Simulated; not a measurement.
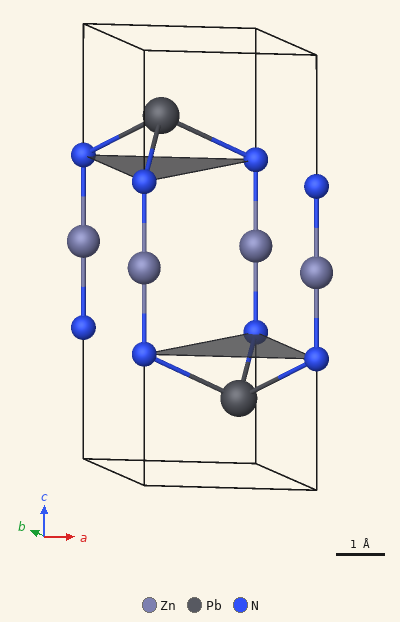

Figure 1. The structure (polyhedral view of the cell of the calculation, seen slightly off an axis; polyhedra are completed across the faces of the cell).

# Single-point calculation of ZnPb2N2

ZnPb2N2 (P-3m1, 5 atoms in the cell), computed with DFT PBE+D3(BJ), scalar-relativistic, plane waves, PAW, no spin polarisation.

The structure derives from a Materials Project entry. Figures and captions count atoms from 1; the log counts them from 0 in places.

### Input
```yaml
crystal:
  lattice:
    - [3.6736464919, 0.0, 0.0]
    - [-1.836823246, 3.1814711865, 0.0]
    - [0.0, 0.0, 9.2671568129]
  atoms:
    - { symbol: Zn, position: [0.0, 0.0, 0.5] }
    - { symbol: Pb, position: [0.6666666667, 0.3333333333, 0.186933] }
    - { symbol: Pb, position: [0.3333333333, 0.6666666667, 0.813067] }
    - { symbol: "N", position: [0.0, 0.0, 0.698319] }
    - { symbol: "N", position: [0.0, 0.0, 0.301681] }
basis:
  ecutwfc: 420
kpoints:
  mp_grid: { grid: [9, 9, 4] }
hamiltonian:
  xc: pbe
  dispersion: d3bj
scf:
  occupations: { method: gaussian, width: 0.05 }
output:
  forces: true
  stress: true
  eigenvalues: true
```

Launch command:
```bash
dft run input.yaml --threads 1 --pin off --max-ram 1228MiB --backend cpu --events-out ev --progress --plain --runs-dir out
```

### Log
```
Engine: dft, aarch64-unknown-linux-gnu
Pseudopotentials: kind: paw
Pseudopotential: Zn, paw, valence charge 12, recommended cutoff 420 eV (normal), Zn.paw
Pseudopotential: Pb, paw, valence charge 14, recommended cutoff 420 eV (normal), Pb.paw
Pseudopotential: N, paw, valence charge 5, recommended cutoff 420 eV (normal), N.paw
Functional definition: PBE
  parameter kappa = 0.804
  parameter beta = 0.06672455060314922
  exchange = pbe_x(kappa = kappa, mu = beta*pi^2/3)
  correlation = pbe_c(beta = beta)
Crystal: 5 atoms, lattice volume = 108.311 Å³
Basis set: ecut = 420 eV, 2107 PW (Γ), exchange–correlation on 50×50×128 points (8 copies of the dense FFT grid, shifted against one another)
Bands: 30, of which v1, the nominal top of the filled ones, is band 25 counted from 1 (24 counted from 0)
Symmetry: 12 space group operations
Space group: P-3m1 (ITA 164), of the structure as read, at distance tolerance 4.8e-5 Å
k-points: 43 of 324
Non-local potential: Zn, projectors of the file, l = 0: 2, l = 1: 2, l = 2: 3, l = 3: 1
Non-local potential: Pb, projectors of the file, l = 0: 2, l = 1: 2, l = 2: 2, l = 3: 2
Non-local potential: N, projectors of the file, l = 0: 2, l = 1: 2, l = 2: 1
PAW form: soft (Blöchl's): semilocal exchange-correlation on the pseudo side does not see the compensation charge
PAW one-centre angular grid: Zn, 590 points (default); XC on 64 Gauss nodes
PAW one-centre angular grid: Pb, 590 points (default); XC on 64 Gauss nodes
PAW one-centre angular grid: N, 110 points (default); XC on 64 Gauss nodes
Initial density: superposition of atomic densities (neutral atoms: chi_scale 0, normalization atom), corrected by the library's trained network
Initial wavefunctions: pseudopotential atomic-orbital guess
Functional: x = pbe(κ = 0.804, μ = 0.2195149727645171), c = pbe(β = 0.06672455060314922)
SCF iter   1: F=—  HF=-27899.280023 eV  |F-HF|=—  |Δ(HF+E_count)|=         —  Δρ=1.93e-3  dr2=8.35e-3  ethr=1.77e-3  ⟨swp⟩=7.0  Hψ=6076  notcnv=0
preconditioner: auto → Resta (q_TF=auto, 2.399 Å⁻¹)  ε∞=4.5  [insulator: Δε(μ)=0.731 eV  Ē_g=13.443 eV  σ=0.050 eV  W_gap=1.00  n_scr=36 (ndim 8)  ℏωp=25.2 eV  f_vac=0.018  D(μ)=0.00/eV (n_scr^D=0)  ε∞_Penn≈4.5]
SCF iter   2: F=—  HF=-27899.280524 eV  |F-HF|=—  |Δ(HF+E_count)|=   5.01e-4  Δρ=1.14e-3  dr2=1.26e-3  ethr=1.67e-5  ⟨swp⟩=2.0  Hψ=2326  notcnv=0  defer=10
SCF iter   3: F=—  HF=-27899.280854 eV  |F-HF|=—  |Δ(HF+E_count)|=   3.30e-4  Δρ=6.80e-4  dr2=5.68e-4  ethr=2.52e-6  ⟨swp⟩=2.0  Hψ=1803  notcnv=0
automatic band count: iteration 3 solves 29 bands in place of 30: the levels show a gap, and the empty bands left out lie too high to hold charge; the band table lists the bands solved (type scf.n_extra_bands for more)
SCF iter   4: F=—  HF=-27899.280896 eV  |F-HF|=—  |Δ(HF+E_count)|=   4.21e-5  Δρ=2.24e-4  dr2=7.43e-5  ethr=1.14e-6  ⟨swp⟩=2.0  Hψ=1788  notcnv=0
SCF iter   5: F=—  HF=-27899.280920 eV  |F-HF|=—  |Δ(HF+E_count)|=   2.41e-5  Δρ=9.36e-5  dr2=9.87e-6  ethr=1.49e-7  ⟨swp⟩=2.0  Hψ=1859  notcnv=0
SCF iter   6: F=—  HF=-27899.280924 eV  |F-HF|=—  |Δ(HF+E_count)|=   4.22e-6  Δρ=5.80e-5  dr2=3.91e-6  ethr=1.97e-8  ⟨swp⟩=2.0  Hψ=1858  notcnv=0
SCF iter   7: F=—  HF=-27899.280925 eV  |F-HF|=—  |Δ(HF+E_count)|=   1.30e-6  Δρ=1.20e-5  dr2=1.73e-7  ethr=7.83e-9  ⟨swp⟩=2.0  Hψ=1519  notcnv=0
SCF iter   8: F=-27899.280925 eV  HF=-27899.280925 eV  |F-HF|=1.61e-8  |Δ(HF+E_count)|=   2.03e-7  Δρ=3.25e-6  dr2=1.14e-8  ethr=2.00e-10  ⟨swp⟩=6.1  Hψ=5180  notcnv=0
SCF 1 converged in 8 iterations: F = -27899.280925 eV  dr2 = 1.14e-8
  greatest PAW one-centre occupation: 0.987 electrons in one spin orbital (limit 2), on the Zn atom at site 0 (counted from 0), in its partial waves of l = 2
```

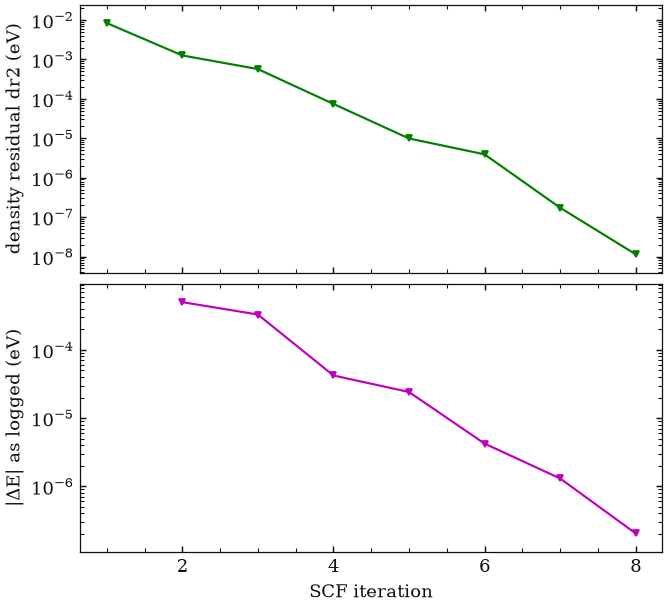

Figure 2. Convergence of the self-consistent field: density residual dr2 and size of the energy change against the SCF iteration. The residual falls at every step.

```
SCF converged after 8 iterations
Free energy (F): -27899.280925 eV
Harris-Foulkes:  -27899.280925 eV  (|F-HF|=1.61e-8)
Internal energy: -27899.280925 eV  (E = F + TS)
E sigma→0 (E₀):  -27899.280925 eV
Fermi energy:    7.810159 eV
--- Per-component energies (eV) ---
  E_band       = -123.395740
  E_kinetic    = 962.394989
  E_local      = -4831.775690  (includes V_loc(G=0)·N_el)
  E_nonlocal   = 1402.564354
  E_hartree    = 1953.838665
  E_xc         = -696.480575
  E_vxc        = -466.244562  (∫ρ·V_xc dr)
  E_paw        = -22889.671703  (= ΣΔE_a)
  E_vpaw       = -1098.012358  (= ΣTr[D̂ρ^β])
  E_aug_tail   = -0.000089  (compensation charges beyond the density's cutoff)
  E_ewald      = -3798.920788
  E_disp       = -1.230089  (pairwise vdW)
  E_smearing   = -0.000000  (= −TS)
  E_closure    = -0.000000  (closes the sum)
  Σ components = -27899.280925   (vs F -27899.280925, Δ=0.00e0)
--- Forces (eV/Å), atoms counted from 1 ---
  atom   1  Zn     0.00000000    -0.00000000     0.00000000
  atom   2  Pb    -0.00000000     0.00000000     0.04955497
  atom   3  Pb     0.00000000    -0.00000000    -0.04955497
  atom   4  N     -0.00000000     0.00000000    -0.12365395
  atom   5  N      0.00000000    -0.00000000     0.12365395
  max |Σ_I F_I| component: 1.02e-16 eV/Å
--- Stress (GPa, compression-positive) ---
       -1.927905       0.000000      -0.000000
        0.000000      -1.927905       0.000000
       -0.000000      -0.000000      -2.643267
  P = ⅓ Tr σ = -2.1664 GPa (-21.664 kbar)
--- Band table (eV; the first three rows and the last of 43) ---
  k-point 0: bands = ["-8.7662", "-8.7602", "-8.7277", "-8.7277", "-8.7243", "-8.7243", "-8.5825", "-8.5825", "-8.5715", "-8.5715", "-7.0264", "-6.5970", "-1.0672", "0.8331", "0.8331", "0.8761", "0.8761", "0.8846", "1.2727", "3.9869", "6.3111", "6.3111", "6.6373", "6.7871", "6.7871", "8.1672", "10.9578", "11.4418", "13.9728"]
  k-point 1: bands = ["-8.7654", "-8.7612", "-8.7276", "-8.7276", "-8.7244", "-8.7244", "-8.5825", "-8.5825", "-8.5716", "-8.5716", "-7.0066", "-6.6229", "-0.8967", "0.3749", "0.8331", "0.8331", "0.8760", "0.8760", "1.5574", "4.2149", "6.3074", "6.3074", "6.3729", "6.7908", "6.7908", "8.2395", "10.8116", "11.7024", "13.9542"]
  k-point 2: bands = ["-8.7637", "-8.7630", "-8.7275", "-8.7275", "-8.7244", "-8.7244", "-8.5824", "-8.5824", "-8.5716", "-8.5716", "-6.9839", "-6.6517", "-0.5808", "-0.1215", "0.8332", "0.8332", "0.8761", "0.8761", "1.6843", "4.4963", "6.0683", "6.3040", "6.3040", "6.7952", "6.7952", "8.2981", "10.7253", "11.9124", "13.9373"]
  k-point 42: bands = ["-9.0394", "-9.0223", "-8.6690", "-8.6690", "-8.6243", "-8.6022", "-8.6022", "-8.6003", "-8.5662", "-8.5662", "-5.5261", "-5.0060", "-0.0887", "-0.0887", "0.6977", "0.8823", "0.8823", "0.9838", "0.9838", "4.0031", "4.0031", "4.3078", "4.5834", "6.7508", "6.7508", "9.7977", "9.7977", "10.5353", "11.5801"]
```

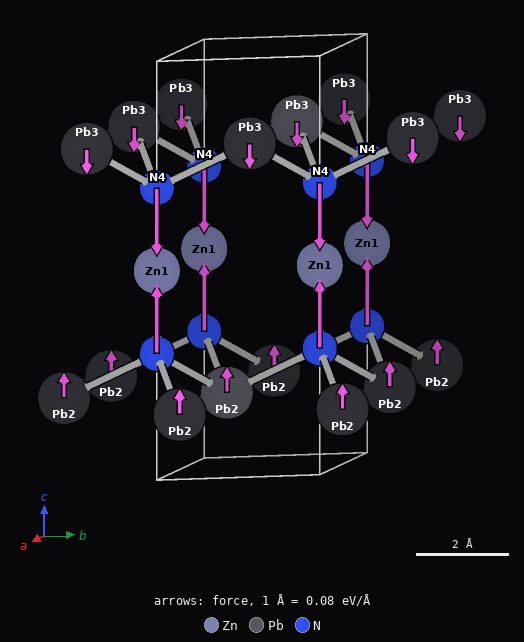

Figure 3. Forces on the atoms as pink arrows (ball-and-stick view of the cell of the calculation, seen slightly off an axis; neighbours outside the cell are drawn fainter; atoms are numbered from 1 in the order of the input). The largest act on N4, N5 (0.12 eV/Å); Pb2, Pb3 (0.05 eV/Å). The geometry is not a stationary point of this energy.

### Results in brief

- outcome: converged
- space group (tolerance 0.01 Å): P-3m1 (164)
- electrons treated: 50
- free energy: −27899.2809 eV
- Fermi energy: 7.810 eV
- gap on the k-point mesh: 0.72 eV
- pressure: −2.17 GPa
- largest force (length of the vector): 0.124 eV/Å
- hardware: 1 thread of an Arm (aarch64) CPU, shared host
- wall time: 11 s
- peak memory: 0.42 GiB

Spin–orbit coupling is left out, which matters for Pb.
